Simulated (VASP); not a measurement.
## Sr2TaGaO6: what each functional gives, and what it costs

Wanted: bands and gap of Sr2TaGaO6 from one functional after another. The levels: LDA, r2SCAN, TB-mBJ, LAK, TPSS, HSE06, LDA + SOC and TB-mBJ + SOC. The start is a cell from a database of measured crystal structures.

Calculated with VASP 6.6.1; LDA; plane waves and PAW (Sr_sv, Ta_pv, Ga_d, O), in the first sound run; inputs show where later runs differ.

## Step 1: Starting point

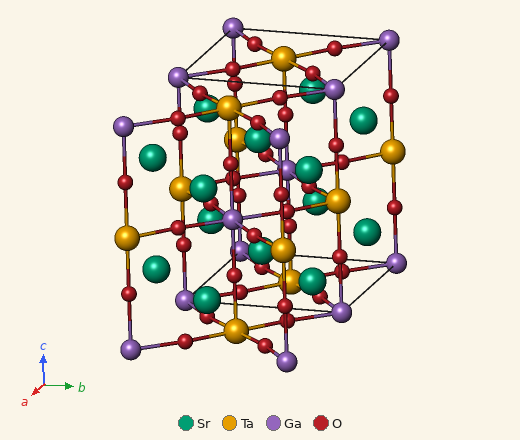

The starting structure, seen slightly off an axis (strontium teal, tantalum orange, gallium purple, oxygen red). 2×1×1 cells are drawn. This picture shows the conventional cell, with its axes. Some periodic images of atoms are drawn too.

Structure file:

```cif
data_structure
_symmetry_space_group_name_H-M 'I4/m'
_symmetry_Int_Tables_number 87
_cell_length_a 5.5754
_cell_length_b 5.5754
_cell_length_c 7.8949
_cell_angle_alpha 90.000
_cell_angle_beta 90.000
_cell_angle_gamma 90.000
_cell_volume 245.41
loop_
_atom_site_label
_atom_site_type_symbol
_atom_site_symmetry_multiplicity
_atom_site_Wyckoff_symbol
_atom_site_fract_x
_atom_site_fract_y
_atom_site_fract_z
_atom_site_occupancy
Sr1 Sr 4 d 0.00000 0.50000 0.25000 1
Ta1 Ta 2 b 0.50000 0.50000 0.00000 1
Ga1 Ga 2 a 0.00000 0.00000 0.00000 1
O1 O 4 e 0.00000 0.00000 0.24990 1
O2 O 8 h 0.26710 0.23270 0.00000 1
```

## Step 2: Bands with LDA, k 4×4×4

The mesh alone shows little of the dispersion and can miss band extrema, so KPOINTS_OPT adds a path through the symmetry points after the self-consistent cycle. LDA, the lowest rung, knows the local density alone.

INCAR

```
SYSTEM = Sr2TaGaO6
PREC = Accurate
ENCUT = 520
EDIFF = 1E-06
NELM = 100
ISMEAR = 0
SIGMA = 0.02
LREAL = .FALSE.
ALGO = Normal
GGA = CA
NBANDS = 64
LASPH = .TRUE.
LORBIT = 11
LWAVE = .FALSE.
LCHARG = .FALSE.
KPAR = 8
```

POSCAR

```
Sr2TaGaO6
1.0
   -2.7876950000      2.7876950000      3.9474500000
    2.7876950000     -2.7876950000      3.9474500000
    2.7876950000      2.7876950000     -3.9474500000
Sr Ta Ga O
2 1 1 6
Direct
    0.7500000000      0.2500000000      0.5000000000
    0.2500000000      0.7500000000      0.5000000000
    0.5000000000      0.5000000000      0.0000000000
    0.0000000000      0.0000000000      0.0000000000
    0.2499000000      0.2499000000      0.0000000000
    0.7501000000      0.7501000000      0.0000000000
    0.2327000000      0.2671000000      0.4998000000
    0.2671000000      0.7673000000      0.0344000000
    0.7673000000      0.7329000000      0.5002000000
    0.7329000000      0.2327000000      0.9656000000
```

KPOINTS

```
Automatic mesh
0
Gamma
4 4 4
0 0 0
```

KPOINTS_OPT

```
Line mode
12
Line-mode
Reciprocal
  0.00000000   0.00000000   0.00000000 GAMMA
  0.00000000   0.00000000   0.50000000 X

  0.00000000   0.00000000   0.50000000 X
 -0.24936026   0.24936026   0.50000000 Y

 -0.24936026   0.24936026   0.50000000 Y
 -0.37468013   0.37468013   0.37468013 S

 -0.37468013   0.37468013   0.37468013 S
  0.00000000   0.00000000   0.00000000 GAMMA

  0.00000000   0.00000000   0.00000000 GAMMA
  0.50000000   0.50000000  -0.50000000 Z

  0.50000000   0.50000000  -0.50000000 Z
  0.37468013   0.62531987  -0.37468013 S1

  0.37468013   0.62531987  -0.37468013 S1
  0.00000000   0.50000000   0.00000000 N

  0.00000000   0.50000000   0.00000000 N
  0.25000000   0.25000000   0.25000000 P

  0.25000000   0.25000000   0.25000000 P
  0.50000000   0.50000000  -0.24936026 Y1

  0.50000000   0.50000000  -0.24936026 Y1
  0.50000000   0.50000000  -0.50000000 Z

  0.00000000   0.00000000   0.50000000 X
  0.25000000   0.25000000   0.25000000 P
```

Potentials, in the order of the species: Sr_sv, Ta_pv, Ga_d and O (PBE family, release 64).

The run is started by

```console
$ mpirun -np 8 vasp_std
```

The log of the run:

```text
[banner, memory and clock lines left out]
running    8 mpi-ranks, on    1 nodes
 distrk:  each k-point on    1 cores,    8 groups
 distr:  one band on    1 cores,    1 groups

 POSCAR found type information on POSCAR SrTaGaO
 POSCAR found :  4 types and      10 ions
|                                                                             |
|           W    W    AA    RRRRR   N    N  II  N    N   GGGG   !!!           |
|           W    W   A  A   R    R  NN   N  II  NN   N  G    G  !!!           |
|           W    W  A    A  R    R  N N  N  II  N N  N  G       !!!           |
|           W WW W  AAAAAA  RRRRR   N  N N  II  N  N N  G  GGG   !            |
|           WW  WW  A    A  R   R   N   NN  II  N   NN  G    G                |
|           W    W  A    A  R    R  N    N  II  N    N   GGGG   !!!           |
|                                                                             |
|     For optimal performance we recommend to set                             |
|       NCORE = 2 up to number-of-cores-per-socket                            |
|     NCORE specifies how many cores store one orbital (NPAR=cpu/NCORE).      |
|     This setting can greatly improve the performance of VASP for DFT.       |
|     The default, NCORE=1 might be grossly inefficient on modern             |
|     multi-core architectures or massively parallel machines. Do your        |
|     Unfortunately you need to use the default for GW and RPA                |
|     calculations (for HF NCORE is supported but not extensively tested      |
|     yet).                                                                   |
|                                                                             |

|                                                                             |
|               ----> ADVICE to this user running VASP <----                  |
|                                                                             |
|     You enforced a specific xc type in the INCAR file but a different       |
|     [... a line on the potential file left out ...]
|     I HOPE YOU KNOW WHAT YOU ARE DOING!                                     |
|                                                                             |

 LDA part: xc-table for (Slater(with rela. corr.)+CA(PZ))
 , standard interpolation
 POSCAR, INCAR and KPOINTS ok, starting setup
 FFT: planning ... GRIDC
 FFT: planning ... GRID_SOFT
 FFT: planning ... GRID
 WAVECAR not read
 entering main loop
       N       E                     dE             d eps       ncg     rms          rms(c)
DAV:   1     0.783966087915E+03    0.78397E+03   -0.38260E+04  2120   0.158E+03
DAV:   2     0.132928755060E+02   -0.77067E+03   -0.69427E+03  1992   0.470E+02
DAV:   3    -0.893624035859E+02   -0.10266E+03   -0.10023E+03  2184   0.140E+02
DAV:   4    -0.950979579092E+02   -0.57356E+01   -0.56843E+01  2496   0.308E+01
DAV:   5    -0.952896197573E+02   -0.19166E+00   -0.19137E+00  2536   0.467E+00    0.423E+01
DAV:   6    -0.843388476985E+02    0.10951E+02   -0.27323E+01  2440   0.358E+01    0.232E+01
DAV:   7    -0.840195376920E+02    0.31931E+00   -0.23030E+00  2048   0.708E+00    0.153E+01
DAV:   8    -0.838708389077E+02    0.14870E+00   -0.65283E-01  2488   0.437E+00    0.391E+00
DAV:   9    -0.838428421299E+02    0.27997E-01   -0.79394E-02  2216   0.136E+00    0.426E-01
DAV:  10    -0.838418184292E+02    0.10237E-02   -0.82867E-03  2464   0.396E-01    0.184E-01
DAV:  11    -0.838418329175E+02   -0.14488E-04   -0.66943E-04  2520   0.163E-01    0.102E-01
DAV:  12    -0.838418266443E+02    0.62732E-05   -0.81637E-05  2488   0.464E-02    0.235E-02
DAV:  13    -0.838418236285E+02    0.30158E-05   -0.22452E-05  2368   0.243E-02    0.591E-03
DAV:  14    -0.838418234492E+02    0.17925E-06   -0.26702E-06  2064   0.868E-03
   1 F= -.83841823E+02 E0= -.83841823E+02  d E =-.329048E-43
 Start KPOINTS_OPT (optional k-point list driver)
k-point batch [1-14\132]
       N       E                     dE             ncg
DAV:   1     0.253910410413E+04   -0.14681E+05     2104
DAV:   2    -0.798775586538E+04   -0.10527E+05     1952
DAV:   3    -0.948652881602E+04   -0.14988E+04     2232
DAV:   4    -0.956347130123E+04   -0.76942E+02     2440
DAV:   5    -0.956594157182E+04   -0.24703E+01     2576
DAV:   6    -0.956599881714E+04   -0.57245E-01     2384
DAV:   7    -0.956599986170E+04   -0.10446E-02     2592
DAV:   8    -0.956599989182E+04   -0.30119E-04     2144
DAV:   9    -0.956599989212E+04   -0.29958E-06     1568
[...]
k-point batch [127-132\132]
       N       E                     dE             ncg
DAV:   1     0.180412915582E+05   -0.11622E+05      920
DAV:   2     0.136508590314E+05   -0.43904E+04      824
DAV:   3     0.130392017266E+05   -0.61166E+03      992
DAV:   4     0.130051864738E+05   -0.34015E+02     1072
DAV:   5     0.130040786257E+05   -0.11078E+01     1104
DAV:   6     0.130040602947E+05   -0.18331E-01     1048
DAV:   7     0.130040598143E+05   -0.48047E-03     1128
DAV:   8     0.130040598063E+05   -0.80013E-05     1000
DAV:   9     0.130040598061E+05   -0.21978E-06      664
```

It took 89 s on 8 MPI ranks of Intel Xeon 6975P-C (Granite Rapids), shared host; peak memory 3 GiB; 9.4 min of CPU time.

Lines that name or quote the potential files are left out of all logs, and their timing lines are given in words.

Parts of OUTCAR (step 2):

```text
ion  position               nearest neighbor table
   1  0.750  0.250  0.500-   7 2.70   8 2.70   9 2.70  10 2.70   6 2.79   5 2.79   6 2.79   5 2.79
                            10 2.89   9 2.89   7 2.89   8 2.89   3 3.42   3 3.42   4 3.42   4 3.42
   2  0.250  0.750  0.500-   7 2.70   8 2.70   9 2.70  10 2.70   6 2.79   5 2.79   6 2.79   5 2.79
                             7 2.89   8 2.89   9 2.89  10 2.89   4 3.42   4 3.42   3 3.42   3 3.42
   3  0.500  0.500  0.000-   5 1.97   6 1.97   9 1.98   8 1.98  10 1.98   7 1.98   2 3.42   1 3.42
                             2 3.42   1 3.42   2 3.42   1 3.42   2 3.42   1 3.42
   4  0.000  0.000  0.000-   5 1.97   6 1.97   7 1.98   8 1.98   9 1.98  10 1.98   1 3.42   2 3.42
                             1 3.42   2 3.42   1 3.42   2 3.42   1 3.42   2 3.42
   5  0.250  0.250  0.000-   4 1.97   3 1.97   1 2.79   2 2.79   1 2.79   2 2.79
   6  0.750  0.750  0.000-   4 1.97   3 1.97   1 2.79   2 2.79   1 2.79   2 2.79
   7  0.233  0.267  0.500-   4 1.98   3 1.98   2 2.70   1 2.70   1 2.89   2 2.89
   8  0.267  0.767  0.034-   4 1.98   3 1.98   1 2.70   2 2.70   2 2.89   1 2.89
   9  0.767  0.733  0.500-   4 1.98   3 1.98   1 2.70   2 2.70   1 2.89   2 2.89
  10  0.733  0.233  0.966-   4 1.98   3 1.98   1 2.70   2 2.70   2 2.89   1 2.89

  LATTYP: Found a body centered tetragonal cell.
 ALAT       =     5.5753900000
 C/A-ratio  =     1.4160265022

 Subroutine GETGRP returns: Found  8 space group operations
 (whereof  8 operations were pure point group operations)

The static configuration has the point symmetry C_4h.

 Found     14 irreducible k-points:

   k-points           NKPTS =     14   k-points in BZ     NKDIM =     14   number of bands    NBANDS=     64

   dimension x,y,z NGX =    42 NGY =   42 NGZ =   42
   dimension x,y,z NGXF=    84 NGYF=   84 NGZF=   84

   ENCUT  =  520.0 eV  38.22 Ry    6.18 a.u.  10.37 10.37 10.37*2*pi/ulx,y,z

   NELECT =      80.0000    total number of electrons

 k-points in reciprocal lattice and weights: Automatic mesh
   0.00000000  0.00000000  0.00000000       0.016
   0.25000000  0.00000000  0.00000000       0.125
   0.50000000  0.00000000  0.00000000       0.062
   0.25000000  0.25000000  0.00000000       0.125
   0.50000000  0.25000000  0.00000000       0.125
  -0.25000000  0.50000000  0.00000000       0.125
  -0.25000000  0.25000000  0.00000000       0.062
   0.50000000  0.50000000  0.00000000       0.031
   0.25000000  0.25000000  0.25000000       0.031
[...]
-0.25000000 -0.25000000  0.25000000       0.031
   0.50000000  0.50000000  0.50000000       0.016

 average (electrostatic) potential at core
       1 -35.2197       2 -35.2197       3 -38.7533       4 -64.5867       5 -70.2285
       6 -70.2285       7 -70.2096       8 -70.2096       9 -70.2096      10 -70.2096

 E-fermi :   3.0716

 k-point     1 :       0.0000    0.0000    0.0000
  band No.  band energies     occupation
    ...
     36       2.2999      2.00000
     37       2.2999      2.00000
     38       2.7956      2.00000
     39       2.8796      2.00000
     40       2.8796      2.00000
     41       6.8142      0.00000
     42       6.8142      0.00000
     43       6.8436      0.00000
     44       7.9758      0.00000
     45       8.0949      0.00000
    ...

 k-point     2 :       0.2500    0.0000    0.0000
  band No.  band energies     occupation
    ...
     36       2.3319      2.00000
     37       2.3562      2.00000
     38       2.4810      2.00000
     39       2.5129      2.00000
     40       2.6819      2.00000
     41       7.0402      0.00000
     42       7.0913      0.00000
     43       7.1268      0.00000
     44       8.8469      0.00000
     45       8.9136      0.00000
    ...

 k-point     3 :       0.5000    0.0000    0.0000
  band No.  band energies     occupation
    ...
     36       2.0839      2.00000
     37       2.2343      2.00000
     38       2.3224      2.00000
     39       2.4342      2.00000
     40       2.4593      2.00000
     41       7.2121      0.00000
     42       7.2711      0.00000
     43       7.3383      0.00000
     44       9.9840      0.00000
     45      10.0747      0.00000
    ...

  Total       -3.8450476     -3.8450476     -3.6409725      0.0000000      0.0000000      0.0000000
  in kB      -50.2047902    -50.2047902    -47.5401824      0.0000003      0.0000000      0.0000000
  external PRESSURE =     -49.3165876 kB  Pullay stress =       0.0000000 kB

  energy-cutoff  :      520.00
  volume of cell :      122.71
      direct lattice vectors                 reciprocal lattice vectors
    -2.787695000  2.787695000  3.947450000     0.000000000  0.179359650  0.126664049
     2.787695000 -2.787695000  3.947450000     0.179359650  0.000000000  0.126664049
     2.787695000  2.787695000 -3.947450000     0.179359650  0.179359650  0.000000000

 POSITION                                       TOTAL-FORCE (eV/Angst)
 -----------------------------------------------------------------------------------
     -0.00000      2.78770      1.97372        -0.000000      0.000000     -0.000000
      2.78770     -0.00000      1.97372        -0.000000      0.000000     -0.000000
      0.00000      0.00000      3.94745        -0.000000      0.000000     -0.000000
      0.00000      0.00000      0.00000        -0.000000      0.000000     -0.000000
      0.00000      0.00000      1.97294        -0.000000     -0.000000     -0.054683
      0.00000      0.00000      5.92196        -0.000000      0.000000      0.054683
      1.48919      1.29739      0.00000         0.025133     -0.075867     -0.000000
      1.49030     -1.29851      3.94745         0.075867      0.025133      0.000000
      1.29851      1.49030      3.94745        -0.025133      0.075867     -0.000000
      1.29739      4.08620      0.00000        -0.075867     -0.025133     -0.000000
 -----------------------------------------------------------------------------------
    total drift:                                0.000000      0.000000     -0.000000

  FREE ENERGIE OF THE ION-ELECTRON SYSTEM (eV)
  ---------------------------------------------------
  free  energy   TOTEN  =       -83.8418234492 eV

  energy  without entropy=      -83.8418234492  energy(sigma->0) =      -83.84182345

 total charge
# of ion       s       p       d       tot
------------------------------------------
    1        1.995   5.729   0.204   7.929
    2        1.995   5.729   0.204   7.929
    3        0.357   6.385   2.183   8.926
    4        0.649   0.747  10.291  11.686
    5        1.545   3.485   0.000   5.030
    6        1.545   3.485   0.000   5.030
    7        1.545   3.486   0.000   5.031
    8        1.545   3.486   0.000   5.031
    9        1.545   3.486   0.000   5.031
   10        1.545   3.486   0.000   5.031
--------------------------------------------------
tot         14.266  39.505  12.882  66.653

[... 3 further parts left out ...]
```

Spin-orbit coupling is off here; with elements this heavy it splits and shifts levels by tenths of an eV or more. The PAW data sets were made with PBE, though LDA sets exist; this is a small mismatch. At this level the cell is under a tension of 4.9 GPa, so at these settings it is away from equilibrium.

This step gave:

| Property | Result |
| --- | --- |
| SCF cycles | 14 |
| electrons | 80 |
| bands | 64 |
| irreducible k-points | 14 |
| symmetry operations | 8 |
| free energy (TOTEN) | -83.8418 eV |
| Fermi energy | 3.072 eV |
| pressure | -4.932 GPa |
| metallic | no |
| least gap on mesh and path | 3.935 eV |
| least direct gap on mesh and path | 3.935 eV |
| valence top at k | 0, 0, 0 |
| conduction bottom at k | 0, 0, 0 |
| least direct gap at k | 0, 0, 0 |

Electronic bands along the path, in eV, zero at the valence-band top; v1 is the highest filled band, c1 the lowest empty one:

| point | v4 | v3 | v2 | v1 | c1 | c2 | c3 | c4 |
| --- | --- | --- | --- | --- | --- | --- | --- | --- |
| Γ | -0.58 | -0.08 | 0.00 | 0.00 | 3.93 | 3.93 | 3.96 | 5.10 |
| X | -1.44 | -0.97 | -0.97 | -0.07 | 4.12 | 4.78 | 5.16 | 5.51 |
| Y | -1.43 | -1.18 | -0.54 | -0.53 | 4.55 | 4.58 | 5.16 | 5.85 |
| S | -1.12 | -1.06 | -0.76 | -0.30 | 4.29 | 4.95 | 5.00 | 5.76 |
| Γ | -0.58 | -0.08 | 0.00 | 0.00 | 3.93 | 3.93 | 3.96 | 5.10 |
| Z | -1.52 | -0.93 | -0.93 | -0.10 | 4.13 | 5.15 | 5.17 | 5.17 |
| S1 | -1.12 | -1.06 | -0.76 | -0.30 | 4.29 | 4.95 | 5.00 | 5.76 |
| N | -0.65 | -0.56 | -0.45 | -0.42 | 4.33 | 4.39 | 4.46 | 7.10 |
| P | -1.46 | -1.18 | -0.55 | -0.55 | 4.58 | 4.58 | 5.00 | 5.98 |
| Y1 | -1.43 | -1.18 | -0.54 | -0.53 | 4.55 | 4.58 | 5.16 | 5.85 |
| Z | -1.52 | -0.93 | -0.93 | -0.10 | 4.13 | 5.15 | 5.17 | 5.17 |
| jump to X | -1.44 | -0.97 | -0.97 | -0.07 | 4.12 | 4.78 | 5.16 | 5.51 |
| P | -1.46 | -1.18 | -0.55 | -0.55 | 4.58 | 4.58 | 5.00 | 5.98 |

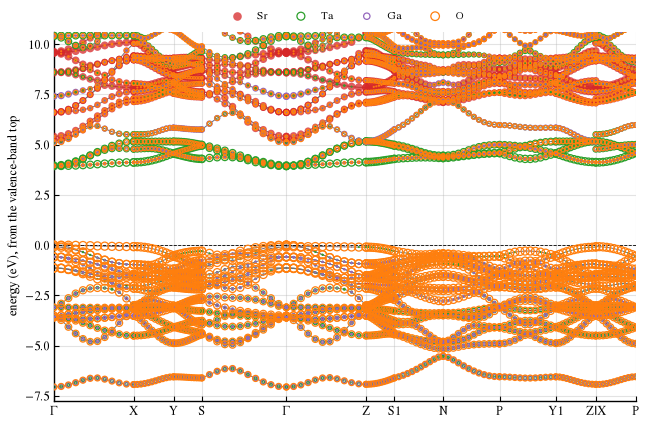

Electronic bands along the path; dots are coloured as in the legend, and their area grows with the weight.

Force by atom:

| atom | x (eV/Å) | y (eV/Å) | z (eV/Å) | size |
| --- | --- | --- | --- | --- |
| Sr1 | 0.0000 | 0.0000 | 0.0000 | 0.0000 |
| Sr2 | 0.0000 | 0.0000 | 0.0000 | 0.0000 |
| Ta3 | 0.0000 | 0.0000 | 0.0000 | 0.0000 |
| Ga4 | 0.0000 | 0.0000 | 0.0000 | 0.0000 |
| O5 | 0.0000 | 0.0000 | -0.0547 | 0.0547 |
| O6 | 0.0000 | 0.0000 | 0.0547 | 0.0547 |
| O7 | 0.0251 | -0.0759 | 0.0000 | 0.0799 |
| O8 | 0.0759 | 0.0251 | 0.0000 | 0.0799 |
| O9 | -0.0251 | 0.0759 | 0.0000 | 0.0799 |
| O10 | -0.0759 | -0.0251 | 0.0000 | 0.0799 |

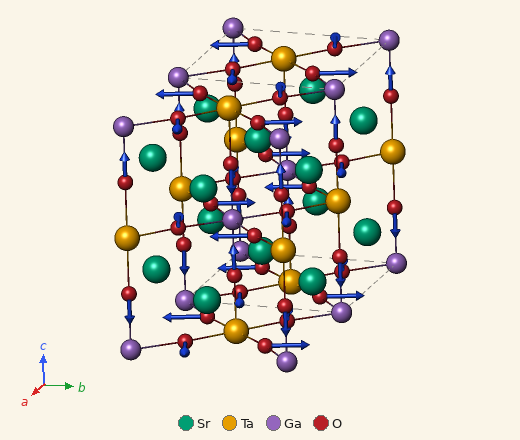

Force as arrows, the longest 0.0799 eV/Å. 2×1×1 conventional cells are drawn. Some periodic images of atoms are drawn too.

The gap is 3.93 eV, direct at Γ.

[end of part 1 of 5]

[Lines on the potential files, build, host, timing and source positions are cut from VASP's logs without a mark.]

[Logs are printed without paths, hosts, clocks, repeated set-up lines and the standing remarks that a program may print on its own settings, such as how far it seeks lower states.]

[Hosts, paths, dates, database ids (printed as entryN), source tags and the programs' standing remarks are cut or masked in the printed files.]

[A measured line is paired with the nearest computed mode of its activity, which favours agreement.]

[In band tables of VASP the shares of atoms and orbitals are scaled to a sum of 1 inside the atoms' spheres.]
